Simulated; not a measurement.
**LiY3: energies, forces and stress near the listed structure**

How do energy, forces, pressure and gap of LiY3 change under moves of single atoms, random distortions, further strains and shifts, swapped elements, distortions that keep the symmetry? Each case is one self-consistent run.

Method: DFT PBE, scalar-relativistic, plane waves, PAW.

**1. Starting point**

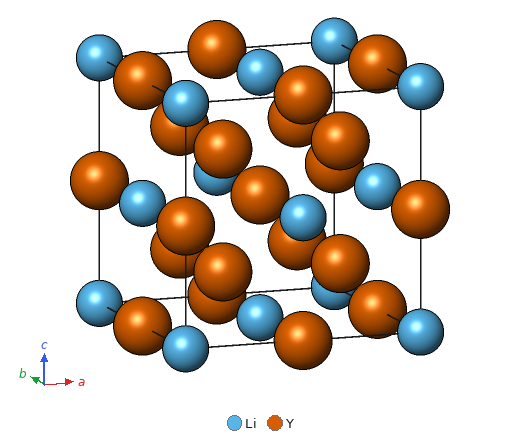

Start, viewed slightly off an axis; lithium blue, yttrium orange. Atoms on the faces are drawn again on the opposite ones. The cell drawn here is the conventional one.

Structure file:

```xyz
4
Lattice="0.0000 3.8999 3.8999 3.8999 0.0000 3.8999 3.8999 3.8999 0.0000" Properties=species:S:1:pos:R:3 pbc="T T T"
Li    0.0000    0.0000    0.0000
Y     1.9499    1.9499    1.9499
Y     5.8498    5.8498    5.8498
Y     3.8999    3.8999    3.8999
```

The structure comes from the Materials Project (structure only).

**2. A change within the space group**

Against the listed cell: strain xx, yy, zz, yz, xz, xy = -1.4, -1.4, -1.4, +0.0, +0.0, +0.0 %.

The input, input.yaml:

```yaml
crystal:
  lattice:
    - [0.0, 3.8459170468, 3.8459170468]
    - [3.8459170468, 0.0, 3.8459170468]
    - [3.8459170468, 3.8459170468, 0.0]
  atoms:
    - { symbol: Li, position: [0.0, 0.0, 0.0] }
    - { symbol: "Y", position: [0.25, 0.25, 0.25] }
    - { symbol: "Y", position: [0.75, 0.75, 0.75] }
    - { symbol: "Y", position: [0.5, 0.5, 0.5] }
basis:
  ecutwfc: 420
kpoints:
  mp_grid: { grid: [10, 10, 10] }
hamiltonian:
  xc: pbe
scf:
  occupations: { method: gaussian, width: 0.1 }
output:
  forces: true
  stress: true
  eigenvalues: true
```

Run with:

```sh
> dft run input.yaml --threads 1 --pin off --max-ram 1331MiB --backend cpu --events-out ev --progress --plain --runs-dir out
```

Output, shortened:

```text
Warning: RAYON_NUM_THREADS=1 ignored (pool sized by the plan → 1); use --threads N
[...]
Pseudopotentials: kind: paw
Pseudopotential: Li, paw, valence charge 3, recommended cutoff 420 eV (normal), Li.paw
Pseudopotential: Y, paw, valence charge 11, recommended cutoff 420 eV (normal), Y.paw
Functional definition: PBE
[...]
Crystal: 4 atoms, lattice volume = 113.771 Å³
Basis set: ecut = 420 eV, 2229 PW (Γ), exchange–correlation on 80×80×80 points (8 copies of the dense FFT grid, shifted against one another)
Bands: 22, of which v1, the nominal top of the filled ones, is band 18 counted from 1 (17 counted from 0)
Symmetry: 48 space group operations
Space group: Fm-3m (ITA 225), of the structure as read, at distance tolerance 4.8e-5 Å
k-points: 47 of 1000
[...]
SCF iter   1: F=—  HF=-11749.917714 eV  |F-HF|=—  |Δ(HF+E_count)|=         —  Δρ=2.95e-3  dr2=1.23e-2  ethr=1.77e-3  ⟨swp⟩=4.7  Hψ=4244  notcnv=0
[...]
SCF iter   6: F=-11749.914957 eV  HF=-11749.914957 eV  |F-HF|=6.36e-9  |Δ(HF+E_count)|=   7.46e-8  Δρ=5.31e-6  dr2=4.43e-8  ethr=2.78e-10  ⟨swp⟩=5.5  Hψ=3900  notcnv=0
[...]
SCF converged after 6 iterations
Free energy (F): -11749.914957 eV
[...]
E sigma→0 (E₀):  -11749.906204 eV
Entropy (-TS):   -0.017507 eV (-4.377 meV/atom)
Fermi energy:    8.385162 eV
[...]
--- Forces (eV/Å), atoms counted from 1 ---
  atom   1  Li    -0.00000000     0.00000000     0.00000000
  atom   2  Y     -0.00000000    -0.00000000     0.00000000
  atom   3  Y      0.00000000    -0.00000000     0.00000000
  atom   4  Y      0.00000000    -0.00000000     0.00000000
[...]
--- Stress (GPa, compression-positive) ---
        1.502221       0.000000       0.000000
       -0.000000       1.502221       0.000000
       -0.000000      -0.000000       1.502221
  P = ⅓ Tr σ = 1.5022 GPa (15.022 kbar)
--- Band table (eV; the first three rows and the last of 47) ---
  k-point 0: bands = ["-37.1472", "-34.4588", "-34.4028", "-34.2450", "-14.5527", "-14.5527", "-14.5527", "-14.4870", "-14.4870", "-14.4870", "-14.1375", "-14.1375", "-14.1375", "3.8315", "7.4037", "7.4037", "7.9544", "7.9544", "7.9544", "8.9536", "8.9536", "8.9536"]
[...]
```

Run time: 2.5 s. Hardware: 1 thread of an x86-64 CPU, shared host; peak memory 0.55 GiB.

**3. One atom moved**

What differs from the listed cell: atom 2 (Y) moved by 0.23 Å.

The input, input.yaml:

```yaml
crystal:
  lattice:
    - [0.0, 3.899852, 3.899852]
    - [3.899852, 0.0, 3.899852]
    - [3.899852, 3.899852, 0.0]
  atoms:
    - { symbol: Li, position: [0.0, 0.0, 0.0] }
    - { symbol: "Y", position: [0.2211527514, 0.2788472486, 0.2788472486] }
    - { symbol: "Y", position: [0.75, 0.75, 0.75] }
    - { symbol: "Y", position: [0.5, 0.5, 0.5] }
basis:
  ecutwfc: 420
kpoints:
  mp_grid: { grid: [8, 8, 8] }
hamiltonian:
  xc: pbe
scf:
  occupations: { method: gaussian, width: 0.1 }
output:
  forces: true
  stress: true
  eigenvalues: true
```

Run with:

```sh
> dft run input.yaml --threads 1 --pin off --max-ram 1331MiB --backend cpu --events-out ev --progress --plain --runs-dir out
```

Output, shortened:

```text
Warning: RAYON_NUM_THREADS=1 ignored (pool sized by the plan → 1); use --threads N
[...]
[... 4 set-up lines as earlier in the session ...]
[...]
Crystal: 4 atoms, lattice volume = 118.624 Å³
Basis set: ecut = 420 eV, 2277 PW (Γ), exchange–correlation on 80×80×80 points (8 copies of the dense FFT grid, shifted against one another)
Bands: 22, of which v1, the nominal top of the filled ones, is band 18 counted from 1 (17 counted from 0)
Symmetry: 4 space group operations
Space group: Imm2 (ITA 44), of the structure as read, at distance tolerance 4.9e-5 Å
k-points: 95 of 512 (time reversal used)
[...]
SCF iter   1: F=—  HF=-11749.858593 eV  |F-HF|=—  |Δ(HF+E_count)|=         —  Δρ=3.04e-3  dr2=1.37e-2  ethr=1.77e-3  ⟨swp⟩=4.6  Hψ=8766  notcnv=0
[...]
SCF iter   6: F=-11749.856532 eV  HF=-11749.856532 eV  |F-HF|=3.68e-9  |Δ(HF+E_count)|=   3.03e-8  Δρ=5.48e-6  dr2=4.94e-8  ethr=2.78e-10  ⟨swp⟩=5.4  Hψ=8415  notcnv=0
[...]
SCF converged after 6 iterations
Free energy (F): -11749.856532 eV
[...]
E sigma→0 (E₀):  -11749.846471 eV
Entropy (-TS):   -0.020122 eV (-5.031 meV/atom)
Fermi energy:    7.944363 eV
[...]
--- Forces (eV/Å), atoms counted from 1 ---
  atom   1  Li     0.20096076    -0.00000000    -0.00000000
  atom   2  Y     -0.71813256    -0.00000000     0.00000000
  atom   3  Y      0.12097577     0.00000000    -0.00000000
  atom   4  Y      0.39621075    -0.00000000     0.00000000
[...]
--- Stress (GPa, compression-positive) ---
        0.331753       0.000000       0.000000
        0.000000       0.165571       0.599183
        0.000000       0.599183       0.165571
  P = ⅓ Tr σ = 0.2210 GPa (2.210 kbar)
--- Band table (eV; the first three rows and the last of 95) ---
[... band rows left out ...]
[...]
```

It took 6.8 s on 1 thread of an x86-64 CPU, shared host; peak memory 0.6 GiB.

**4. A distortion that keeps the symmetry**

What differs from the listed cell: strain xx, yy, zz, yz, xz, xy = +2.4, +2.4, +2.4, +0.0, +0.0, +0.0 %.

The input, input.yaml:

```yaml
crystal:
  lattice:
    - [0.0, 3.9943064154, 3.9943064154]
    - [3.9943064154, 0.0, 3.9943064154]
    - [3.9943064154, 3.9943064154, 0.0]
  atoms:
    - { symbol: Li, position: [0.0, 0.0, 0.0] }
    - { symbol: "Y", position: [0.25, 0.25, 0.25] }
    - { symbol: "Y", position: [0.75, 0.75, 0.75] }
    - { symbol: "Y", position: [0.5, 0.5, 0.5] }
basis:
  ecutwfc: 420
kpoints:
  mp_grid: { grid: [10, 10, 10] }
hamiltonian:
  xc: pbe
scf:
  occupations: { method: gaussian, width: 0.1 }
output:
  forces: true
  stress: true
  eigenvalues: true
  populations: true
```

Run with:

```sh
> dft run input.yaml --threads 1 --pin off --max-ram 1331MiB --backend cpu --events-out ev --progress --plain --runs-dir out
```

Output, shortened:

```text
Warning: RAYON_NUM_THREADS=1 ignored (pool sized by the plan → 1); use --threads N
[...]
[... 4 set-up lines as earlier in the session ...]
[...]
Crystal: 4 atoms, lattice volume = 127.454 Å³
Basis set: ecut = 420 eV, 2445 PW (Γ), exchange–correlation on 80×80×80 points (8 copies of the dense FFT grid, shifted against one another)
Bands: 22, of which v1, the nominal top of the filled ones, is band 18 counted from 1 (17 counted from 0)
[... 1 set-up line as earlier in the session ...]
Space group: Fm-3m (ITA 225), of the structure as read, at distance tolerance 5.0e-5 Å
k-points: 47 of 1000
[...]
SCF iter   1: F=—  HF=-11749.878337 eV  |F-HF|=—  |Δ(HF+E_count)|=         —  Δρ=3.02e-3  dr2=1.71e-2  ethr=1.77e-3  ⟨swp⟩=4.8  Hψ=4451  notcnv=0
[...]
SCF converged after 6 iterations
Free energy (F): -11749.876329 eV
[...]
E sigma→0 (E₀):  -11749.865557 eV
Entropy (-TS):   -0.021544 eV (-5.386 meV/atom)
Fermi energy:    7.298353 eV
[...]
--- Forces (eV/Å), atoms counted from 1 ---
  atom   1  Li    -0.00000000    -0.00000000     0.00000000
  atom   2  Y      0.00000000     0.00000000     0.00000000
  atom   3  Y     -0.00000000     0.00000000    -0.00000000
  atom   4  Y      0.00000000    -0.00000000    -0.00000000
[...]
--- Stress (GPa, compression-positive) ---
       -2.107223       0.000000       0.000000
        0.000000      -2.107223       0.000000
        0.000000       0.000000      -2.107223
  P = ⅓ Tr σ = -2.1072 GPa (-21.072 kbar)
--- Band table (eV; the first three rows and the last of 47) ---
[... band rows left out ...]
[...]
--- Löwdin populations: 4 sites ---
  site symbol       q [e]
     0     Li      2.6619
     1      Y     10.9316
     2      Y     10.9316
     3      Y     11.1934
  spilling = 0.007817 (of n_electrons = 36.000000)
```

It took 3.5 s on 1 thread of an x86-64 CPU, shared host; peak memory 0.52 GiB.

Per atom:

| atom | Löwdin electrons |
| --- | --- |
| Li1 | 2.66 |
| Y2 | 10.93 |
| Y3 | 10.93 |
| Y4 | 11.19 |

The Löwdin counts miss 0.28 of the 36 electrons, which the atomic orbitals do not span, so they are no charges.

**5. A random distortion, cell strained**

Against the listed cell: strain xx, yy, zz, yz, xz, xy = -1.5, -4.5, -3.2, -3.0, +1.4, +1.6 %; atoms moved by 0.06 Å root mean square, at most 0.07 Å.

The input, input.yaml:

```yaml
crystal:
  lattice:
    - [0.116020597, 3.6075970911, 3.6590751375]
    - [3.8934172442, -0.0548709176, 3.8299666522]
    - [3.9016459319, 3.7867172935, -0.0630996054]
  atoms:
    - { symbol: Li, position: [0.000358988, -0.0027744643, -0.0110260595] }
    - { symbol: "Y", position: [0.2535847514, 0.2561284377, 0.2481486477] }
    - { symbol: "Y", position: [0.7386303378, 0.7509538824, 0.7532488412] }
    - { symbol: "Y", position: [0.5074259228, 0.4956921442, 0.5096311347] }
basis:
  ecutwfc: 420
kpoints:
  mp_grid: { grid: [10, 8, 8] }
hamiltonian:
  xc: pbe
scf:
  occupations: { method: gaussian, width: 0.1 }
output:
  forces: true
  stress: true
  eigenvalues: true
```

Run with:

```sh
> dft run input.yaml --threads 1 --pin off --max-ram 1331MiB --backend cpu --events-out ev --progress --plain --runs-dir out
```

Output, shortened:

```text
Warning: RAYON_NUM_THREADS=1 ignored (pool sized by the plan → 1); use --threads N
[...]
[... 4 set-up lines as earlier in the session ...]
[...]
Crystal: 4 atoms, lattice volume = 107.843 Å³
Basis set: ecut = 420 eV, 2099 PW (Γ), exchange–correlation on 72×80×80 points (8 copies of the dense FFT grid, shifted against one another)
Bands: 22, of which v1, the nominal top of the filled ones, is band 18 counted from 1 (17 counted from 0)
Symmetry: 1 space group operations
Space group: P1 (ITA 1), of the structure as read, at distance tolerance 4.8e-5 Å
k-points: 324 of 640 (time reversal used)
[...]
SCF iter   1: F=—  HF=-11749.728846 eV  |F-HF|=—  |Δ(HF+E_count)|=         —  Δρ=3.04e-3  dr2=1.18e-2  ethr=1.77e-3  ⟨swp⟩=4.4  Hψ=28989  notcnv=0
[...]
SCF iter   6: F=-11749.725861 eV  HF=-11749.725861 eV  |F-HF|=3.76e-9  |Δ(HF+E_count)|=   1.20e-8  Δρ=4.83e-6  dr2=3.16e-8  ethr=2.78e-10  ⟨swp⟩=4.9  Hψ=26405  notcnv=0
[...]
SCF converged after 6 iterations
Free energy (F): -11749.725861 eV
[...]
E sigma→0 (E₀):  -11749.715885 eV
Entropy (-TS):   -0.019952 eV (-4.988 meV/atom)
Fermi energy:    8.923391 eV
[...]
--- Forces (eV/Å), atoms counted from 1 ---
  atom   1  Li     0.13170164     0.02215394    -0.00107457
  atom   2  Y     -0.22399768     0.06799435    -0.05771803
  atom   3  Y      0.07829942     0.15299127     0.13815610
  atom   4  Y      0.01400267    -0.24313184    -0.07936102
[...]
--- Stress (GPa, compression-positive) ---
        3.678341      -1.062864      -1.112814
       -1.062864       3.886447       2.338106
       -1.112814       2.338106       3.755550
  P = ⅓ Tr σ = 3.7734 GPa (37.734 kbar)
--- Band table (eV; the first three rows and the last of 324) ---
[... band rows left out ...]
[...]
```

It took 23 s on 1 thread of an x86-64 CPU, shared host; peak memory 0.94 GiB.

(Continued in part 2 of 2.)
